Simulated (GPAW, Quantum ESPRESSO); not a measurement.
# TiS2 (P-3m1): the Ti L₃ absorption edge, part 3 of 5

Do two independent programs agree on the Ti L₃ edge of TiS2 (P-3m1)? The same cell and functional are run with XSpectra and with GPAW.

Quantum ESPRESSO 7.5 and GPAW 26.7.0; core-hole supercells, plane-wave PAW PBE.

So far. Step 2 (The field without a hole (Quantum ESPRESSO)): The mesh shows no gap, so the system is treated as a metal and the core electron is put at the Fermi level (neutral cell). Step 3 (Spectrum without a core hole, Ti atom 1 (Quantum …): Main maxima below 30 eV (height): 1.6 eV (5.24), 3.2 eV (3.74) and 9.5 eV (0.77). At an L edge the dipole rule selects empty d (and weakly s) states on the absorber, and the strong line at the onset measures the empty part of its d band.

The database entry behind the starting cell is an old determination (1949), so it need not match the best structure at ambient conditions.

## (8) Spectrum with XCH, Ti atom 1 (Quantum ESPRESSO)

Level of this step: X-ray absorption near-edge structure, plane-wave PAW PBE, one-electron final states by a Lanczos continued fraction (Quantum ESPRESSO).

The Lanczos recursion gives the spectrum without computing empty bands; each polarisation needs a run of its own on the full k mesh. xe0 is set between filled and empty states, and states below it are cut, here at the Fermi level, which holds the excited electron. The file of filecore holds the core orbital, taken from the hole-free data set.

xspectra.in reads:

```
&input_xspectra
   calculation='xanes_dipole', edge='L3'
   prefix='x', outdir='tmp', xiabs=1, xe0=6.1808
   xonly_plot=.false., x_save_file='xanes.sav'
   xniter=3000, xcheck_conv=20, xerror=0.005
   xcoordcrys=.false., xepsilon(1)=1, xepsilon(2)=0, xepsilon(3)=0
/
&plot
   xnepoint=413, xemin=-10, xemax=45, terminator=.true., cut_occ_states=.true.
   xgamma=0.4
/
&pseudos
   filecore='../Ti.wfc'
/
&cut_occ
   cut_desmooth=0.1, cut_stepl=0.05, cut_stepu=0.05, cut_ierror=1e-5
/
6 6 6 0 0 0
```

xspectra_1.in, as its differences from xspectra.in of step 8:

```diff
@@ -5,3 +5,3 @@
    xniter=3000, xcheck_conv=20, xerror=0.005
-   xcoordcrys=.false., xepsilon(1)=1, xepsilon(2)=0, xepsilon(3)=0
+   xcoordcrys=.false., xepsilon(1)=0, xepsilon(2)=0, xepsilon(3)=1
 /
```

On the command line:

```bash
OMP_NUM_THREADS=1 mpirun --oversubscribe --bind-to none -np 4 xspectra.x -nk 4 -in xspectra.in > xspectra.out
```

Numbers of over 12 decimals in the logs are rounded to 6 here.

The program printed:

```text
     [... banner and references ...]
Reading input_file

     calculation: xanes_dipole

     xepsilon  [cartesian coordinates]:   1.000000   0.000000   0.000000

     xonly_plot: FALSE
        => complete calculation: Lanczos + spectrum plot

     filecore (core-wavefunction file): ../Ti.wfc

     main plot parameters:
        cut_occ_states: TRUE
        gamma_mode:  constant
        -> using xgamma [eV]:  0.40
        xemin [eV]: -10.00
        xemax [eV]:  45.00
        xnepoint:  413
        xe0 [eV]:   6.180800 (energy zero read in input file)

     WARNING: variable ef_r is obsolete

                      Reading SCF save directory: x.save

     tmp/x.save/

     Exchange-correlation= PBE
                           (   1   4   3   4   0   0   0)

     G-vector sticks info

                           Getting the Fermi energy

     From SCF save directory:
        ehomo [eV]:    6.5004 (highest occupied level)
        elumo [eV]:    6.5616 (lowest occupied level)
        ef    [eV]:    6.5004

     -> ef (in eV) will be written in x_save_file

                           Energy zero of the spectrum

     -> ef will NOT be used as energy zero of the spectrum
       (because xe0 read in input file)

     G-vector sticks info

     bravais-lattice index     =            0
     lattice parameter (alat)  =      11.1678  a.u.
     unit-cell volume          =    1162.4125 (a.u.)^3
     number of atoms/cell      =            9
     number of atomic types    =            3
     number of electrons       =        49.00
     number of Kohn-Sham states=           30
     kinetic-energy cutoff     =      40.0000  Ry
     charge density cutoff     =     330.0000  Ry
     Exchange-correlation= PBE
                           (   1   4   3   4   0   0   0)

     celldm(1)=  11.167823  celldm(2)=   0.000000  celldm(3)=   0.000000
     celldm(4)=   0.000000  celldm(5)=   0.000000  celldm(6)=   0.000000

     crystal axes: (cart. coord. in units of alat)
               a(1) = (   0.000000  -1.000000   0.000000 )
               a(2) = (   0.866025  -0.500000   0.000000 )
               a(3) = (  -0.288675   0.500000   0.963661 )

     reciprocal axes: (cart. coord. in units 2 pi/alat)
               b(1) = ( -0.577350 -1.000000  0.345903 )
               b(2) = (  1.154701  0.000000  0.345903 )
               b(3) = (  0.000000  0.000000  1.037710 )

     PseudoPot. #1 for Ti:     Pseudo is Projector augmented-wave + core cor, Zval =  5.0

     PseudoPot. #2 for Ti:     Pseudo is Projector augmented-wave + core cor, Zval =  4.0

     ../pp/S.pbe-nl-kjpaw.UPF
     Pseudo is Projector augmented-wave + core cor, Zval =  6.0
     Shape of augmentation charge: PSQ
     Using radial grid of 1151 points,  4 beta functions with:
                l(1) =   0
                l(2) =   0
                l(3) =   1
                l(4) =   1
     Q(r) pseudized with 0 coefficients

     atomic species   valence    mass     pseudopotential
     Ti0               5.00     1.00000     Ti( 1.00)
     Ti                4.00     1.00000     Ti( 1.00)
     S                 6.00     1.00000     S ( 1.00)

      6 Sym. Ops., with inversion, found

   Cartesian axes

     site n.     atom                  positions (alat units)
         1        Ti0    tau(   1) = (   0.0000000   0.0000000   0.0000000  )
         2        Ti     tau(   2) = (   0.2886751  -0.5000000   0.0000000  )
         3        Ti     tau(   3) = (   0.5773503  -1.0000000   0.0000000  )
         4        S      tau(   4) = (   0.2886751  -0.8333333   0.7227454  )
         5        S      tau(   5) = (   0.5773503  -0.3333333   0.7227454  )
         6        S      tau(   6) = (   0.0000000  -0.3333333   0.7227454  )
         7        S      tau(   7) = (  -0.0000000  -0.6666667   0.2409151  )
         8        S      tau(   8) = (   0.2886751  -0.1666667   0.2409151  )
         9        S      tau(   9) = (   0.5773503  -0.6666667   0.2409151  )

     number of k points=   216  Marzari-Vanderbilt smearing, width (Ry)=  0.0150

     Number of k-points >= 100: set verbosity='high' to print them.

     Dense  grid:   117735 G-vectors     FFT dimensions: (  72,  72,  75)

     Smooth grid:    39775 G-vectors     FFT dimensions: (  45,  45,  54)

     The potential is recalculated from file :
     tmp/x.save/charge-density

     Starting wfcs are   51 atomic wfcs
     Checking if some PAW data can be deallocated...

               Reading core wavefunction file for the absorbing atom

     ../Ti.wfc successfully read

                              Attributing the PAW radii
                     for the absorbing atom [units: Bohr radius]

        PAW proj 1: r_paw(l= 0)= 4.12  (1.5*r_cut)
        PAW proj 2: r_paw(l= 0)= 4.12  (1.5*r_cut)
        PAW proj 3: r_paw(l= 1)= 4.12  (1.5*r_cut)
        PAW proj 4: r_paw(l= 1)= 4.12  (1.5*r_cut)
        PAW proj 5: r_paw(l= 2)= 3.45  (1.5*r_cut)
        PAW proj 6: r_paw(l= 2)= 3.45  (1.5*r_cut)

        NB: The calculation will not necessary use all these r_paw values.
            - For a edge in the electric-dipole approximation,
              only the r_paw(l=1) values are used.
            - For a K edge in the electric-quadrupole approximation,
              only the r_paw(l=2) values are used.

            - For a L2 or L3 edge in the electric-quadrupole approximation,

              all projectors (s, p and d) are used.

                          Starting XANES calculation
                     in the electric dipole approximation
     Method of calculation based on the Lanczos recursion algorithm
        - STEP 1: Construction of a kpoint-dependent Lanczos basis,
          in which the Hamiltonian is tridiagonal (each 'iter'
          corresponds to the calculation of one more Lanczos vector)
        - STEP 2: Calculation of the cross-section as a continued fraction
          averaged over the k-points.

     ... Begin STEP 1 ...

        Radial transition matrix element(s) used in the calculation of the
        initial vector of the Lanczos basis (|tilde{phi}_abs> normalized)
l =  2    Radial matrix element proj. ( 1)=    0.25674565
l =  2    Radial matrix element proj. ( 2)=    0.16932702
l =  0    Radial matrix element proj. ( 1)=    0.02242665
l =  0    Radial matrix element proj. ( 2)=    0.03417272
NB: the    54 k-point are not all listed below because npool=  4

               Lanczos Number                 1  of            4

        |-------------------------------------------------------------
        ! k-point #     1:  ( 0.0000,  0.0000,  0.0000),  0.0093,   1
        |-------------------------------------------------------------
        |   Norm of the initial Lanczos vector: 0.16832452E+00
        |   Estimated error at iter     20:   1.00905225
        |   Estimated error at iter     40:   0.48561999
        |   Estimated error at iter     60:   0.20807445
        |   Estimated error at iter     80:   0.22117081
        |   Estimated error at iter    100:   0.18630842
[...]
!   => CONVERGED at iter    320 with error=  0.00292988
        |-------------------------------------------------------------
        ! k-point #     2:  ( 0.0000,  0.0000,  0.1730),  0.0093,   1
        |-------------------------------------------------------------
        |   Norm of the initial Lanczos vector: 0.16831860E+00
[...]
|   Estimated error at iter    320:   0.01245227
        |   Estimated error at iter    340:   0.00788770
        |   Estimated error at iter    360:   0.00792859
        !   => CONVERGED at iter    380 with error=  0.00291441
        |-------------------------------------------------------------
     [... 213 further k-points ...]
        ! k-point #    54:  ( 0.2887, -0.1667,  1.0377),  0.0093,   1
        |-------------------------------------------------------------
        |   Norm of the initial Lanczos vector: 0.16830424E+00

     Results of STEP 1 successfully written in x_save_file
     x_save_file name:
     ->  xanes.sav
     x_save_file version:  2

     ... End STEP 1 ...

     ... Begin STEP 2 ...

     The spectrum is calculated using the following parameters:
        xe0 [eV]:    6.1808
        the occupied states are elimintate from the spectrum
        xemin [eV]: -10.00
        xemax [eV]:  45.00
        xnepoint:  413
        constant broadening parameter [eV]:    0.400
        Core level energy [eV]:  -453.8
         (from electron binding energy of neutral atoms in X-ray data booklet)

     Cross-section successfully written in xanes.dat

     ... End STEP 2 ...

                                END JOB XSpectra
```

Wall time 12 min (4 MPI ranks of Intel Xeon Platinum 8375C at 2.90GHz (Ice Lake), shared host); peak memory 0.2 GiB; 48 min of CPU time.

The Ti L₃ spectrum, Ti atom 1, excited-electron core hole (neutral cell) (energy from the energy zero of the input (xe0, at the border of filled and empty states); intensity scaled to a mean of 1 over the first 20 eV; the points at xe0, where the cut of filled states can leave a spike, are interpolated; polarised curves are means over the symmetry-equivalent atoms):

| E (eV) | isotropic | ε ⊥ c | ε ∥ c |
| --- | --- | --- | --- |
| -2.0 | 0.29 | 0.28 | 0.29 |
| -0.5 | 1.75 | 1.70 | 1.86 |
| 1.0 | 4.22 | 4.68 | 3.30 |
| 2.5 | 4.47 | 4.16 | 5.11 |
| 4.0 | 0.70 | 0.69 | 0.73 |
| 5.5 | 0.21 | 0.21 | 0.21 |
| 7.0 | 0.31 | 0.34 | 0.26 |
| 8.5 | 0.57 | 0.61 | 0.51 |
| 10.0 | 0.57 | 0.56 | 0.59 |
| 11.5 | 0.52 | 0.51 | 0.54 |
| 13.0 | 0.38 | 0.39 | 0.36 |
| 14.5 | 0.29 | 0.29 | 0.28 |
| 16.0 | 0.30 | 0.30 | 0.31 |
| 17.5 | 0.29 | 0.28 | 0.31 |
| 19.0 | 0.32 | 0.32 | 0.31 |
| 20.5 | 0.37 | 0.37 | 0.38 |
| 22.0 | 0.41 | 0.40 | 0.43 |
| 23.5 | 0.45 | 0.47 | 0.40 |
| 25.0 | 0.38 | 0.38 | 0.38 |
| 26.5 | 0.41 | 0.42 | 0.40 |
| 28.0 | 0.49 | 0.50 | 0.48 |
| 29.5 | 0.44 | 0.43 | 0.45 |
| 31.0 | 0.40 | 0.38 | 0.44 |

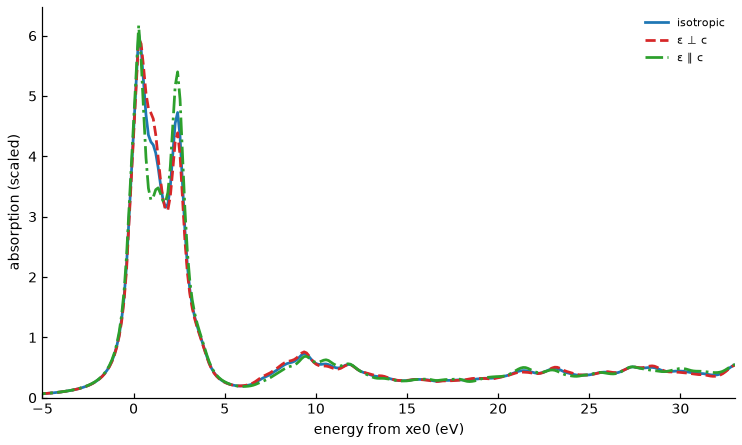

The Ti L₃ edge, Ti atom 1, excited-electron core hole (neutral cell): main maxima at 0.3, 2.4 and 9.4 eV.

Main maxima below 30 eV (height): 0.3 eV (6.03), 2.4 eV (4.73), 9.4 eV (0.74) and 27.4 eV (0.51). 

The total-energy difference is 456.71 eV. Two terms are added: -1.50 eV, since the hole is spin-paired here and a spin-polarised one costs that much less in the free atom (computed apart); −2.13 eV, a third of the tabulated L₂–L₃ splitting, since the scalar-relativistic hole is their mean. The photon energy is then 453.08 eV. The tabulated edge of the element is 453.8 eV. The functional leaves an error of a few eV in such absolute values.

## (9) Another broadening

The final state's lifetime shortens with energy, so measured features broaden above the edge; the saved Lanczos coefficients are redrawn with a width that grows.

xspectra_plot.in reads:

```
&input_xspectra
   calculation='xanes_dipole', edge='L3'
   prefix='x', outdir='tmp', xiabs=1, xe0=6.1808
   xonly_plot=.true., x_save_file='xanes.sav'
   xniter=3000, xcheck_conv=20, xerror=0.005
   xcoordcrys=.false., xepsilon(1)=1, xepsilon(2)=0, xepsilon(3)=0
/
&plot
   xnepoint=413, xemin=-10, xemax=45, terminator=.true., cut_occ_states=.true.
   gamma_mode='variable', gamma_energy(1)=4, gamma_energy(2)=25, gamma_value(1)=0.3, gamma_value(2)=2.5
/
&pseudos
   filecore='../Ti.wfc'
/
&cut_occ
   cut_desmooth=0.1, cut_stepl=0.05, cut_stepu=0.05, cut_ierror=1e-5
/
6 6 6 0 0 0
```

On the command line:

```bash
OMP_NUM_THREADS=1 xspectra.x -in xspectra_plot.in > xspectra_plot.out
```

The program printed:

```text
     [... banner and references ...]
Reading input_file
     -------------------------------------------------------------------------

     calculation: xanes_dipole

     xonly_plot: TRUE
        => only the spectrum plot

     main plot parameters:
        cut_occ_states: TRUE
        gamma_mode:  variable
        -> first, constant up to point ( 4.00, 0.30) [eV]
        -> then, linear up to point (25.00, 2.50) [eV]
        -> finally, constant up to xemax
        xemin [eV]: -10.00
        xemax [eV]:  45.00
        xnepoint:  413
[...]
xemin [eV]: -10.00
        xemax [eV]:  45.00
        xnepoint:  413
        energy-dependent broadening parameter:
         -> first, constant up to point ( 4.00, 0.30) [eV]
         -> then, linear up to point (25.00, 2.50) [eV]
         -> finally, constant up to xemax
        Core level energy [eV]:  -453.8
         (from electron binding energy of neutral atoms in X-ray data booklet)

     Cross-section successfully written in xanes.dat

     -------------------------------------------------------------------------
                                END JOB XSpectra
     -------------------------------------------------------------------------
[key lines of the parts left out:]
Fermi level [eV]:   6.5004
```

It took 19 s on 1 MPI rank; peak memory 0.07 GiB.

With a Lorentzian half width 0.3 eV up to 4 eV, rising linearly to 2.5 eV at 25 eV, the maxima are 0.3 eV (6.65), 1.1 eV (4.15), 2.4 eV (5.38) and 9.4 eV (0.59).

## (10) The field without a hole (GPAW)

The second program starts from its own ground state, on the same cell and functional.

scf.py reads:

```python
import numpy as np
from ase import Atoms
from ase.parallel import parprint, paropen
from gpaw import GPAW, PW, FermiDirac, Mixer, MixerDif, setup_paths
from gpaw.test import gen
setup_paths.insert(0, '.')
gen('Ti', name='nch2p', xcname='PBE', corehole=(2, 1, 0), write_xml=True)
from gpaw.mpi import world
world.barrier()

atoms = Atoms('TiS2',
    cell=[[3.412, 0, 0],
     [-1.706, 2.95487868, 0],
     [0, 0, 5.695]],
    scaled_positions=[[0, 0, 0],
     [0.66666667, 0.33333333, 0.75],
     [0.33333333, 0.66666667, 0.25]],
    pbc=True)
atoms.calc = calc = GPAW(legacy_gpaw=True, mode=PW(500, force_complex_dtype=True), xc='PBE', setups={0: 'nch2p'},
    kpts={'size': (8, 8, 5), 'gamma': True}, occupations=FermiDirac(0.05),
    charge=0, mixer=Mixer(0.1, 5, 50), maxiter=150,
    convergence={'density': 0.0001, 'eigenstates': 1e-6}, txt='scf.txt')
energy = atoms.get_potential_energy() + calc.get_reference_energy()
ef = calc.get_fermi_level()
out = dict(energy=energy, fermi=ef, forces=atoms.get_forces().tolist())
parprint(f'all-electron energy {energy:.4f} eV, Fermi level {ef:.4f} eV')
ev = np.array([[calc.get_eigenvalues(k, s) for k in range(len(calc.get_ibz_k_points()))] for s in range(calc.get_number_of_spins())])
out['homo'], out['lumo'], out['counts'] = ev[ev < ef].max(), ev[ev > ef].min(), sorted(set((ev < ef).sum((0, 2)).tolist()))
out['filled'] = (ev[:, 0] < ef).sum(1).tolist()
import json
with paropen('out.json', 'w') as f:
    json.dump(out, f)
```

On the command line:

```bash
OMP_NUM_THREADS=1 mpirun -n 4 gpaw python scf.py
```

The program printed:

```text
Input parameters:
  convergence: {density: 0.0001,
                eigenstates: 1e-06}
  kpts: {gamma: True,
         size: (8, 8, 5)}
  maxiter: 150
  mixer: {backend: pulay,
          beta: 0.1,
          method: separate,
          nmaxold: 5,
          weight: 50}
  mode: {ecut: 500.0,
         force_complex_dtype: True,
         name: pw}
  occupations: {fixmagmom: False,
                name: fermi-dirac,
[...]
4s(2) :    -0.164137     0.992018
3p(6) :    -1.428160     0.433832
4p(0) :    -0.053893     0.982293
3d(2) :    -0.156485     0.588344
*d    :     0.843515
--------------------------------

Diagonalizing with gridspacing h=0.050

state   all-electron     PAW
-------------------------------
3s:      -2.301366    -2.301666
3p:      -1.428160    -1.428851
3d:      -0.156485    -0.156983
*f:                    0.063889
-------------------------------
all-electron energy -44957.9486 eV, Fermi level 5.8639 eV
[key lines of the parts left out:]
Converged after 14 iterations.
Dipole moment: (-0.000000, 0.000000, -0.000000) |e|*Ang
Free energy:    -18.696942
Fermi level: 5.86389
```

The mesh shows no gap, so the system is treated as a metal and the core electron is put at the Fermi level (neutral cell).

(Part 3 of 5 ends here.)

[Banner, clock and machine lines of the logs are left out without a mark of their own.]

[Logs are printed without paths, hosts, clocks, repeated set-up lines and the standing remarks that a program may print on its own settings, such as how far it seeks lower states.]

[Hosts, paths, dates, database ids (printed as entryN), source tags and the programs' standing remarks are cut or masked in the printed files.]

[Lists of maxima count a maximum above −3 eV only where it reaches 4 % of the highest in the window and stands out from its surroundings by 2 % of it (1.5 % where it reaches 55 %); shoulders and weaker maxima are passed over, and of the rest the first, up to two pre-edge ones and the few strongest are named.]
